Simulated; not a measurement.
# Band structure of CsPbI₂Br

CsPbI₂Br in the tetragonal space group P4/mmm, with a = 6.375 Å and c = 5.962 Å. The bands below were computed with PBE (a plane-wave cutoff of 420 eV and 4 × 4 × 4 k-points). Dots are the computed points. Zero is the top of the valence band.

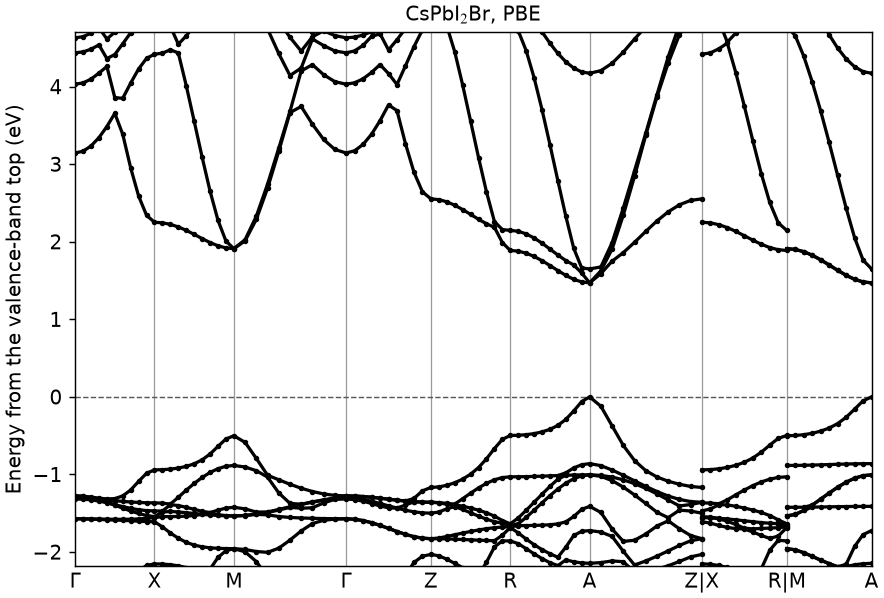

**Where on the path is the highest filled state?** At A.

**Where is the bottom of the conduction band?** At A.

**Is the gap on this path direct, and how large is it?** Direct, 1.47 eV.

Gaps from PBE tend to fall short of measured ones, often by a third or more. The run leaves out spin–orbit coupling, which for Pb and I splits and shifts bands noticeably. The structure is taken as given: this run doesn't tell whether it is the form that the compound takes at room conditions.

Measured cost: 11 s on 1 × NVIDIA H100 80GB HBM3 (shared by up to 6 runs) with 2 threads of AMD EPYC 7R13 (Zen 3), shared host (SCF and bands, PBE, CsPbI2Br, 5 atoms, k-mesh 4×4×4, cutoff 420 eV).
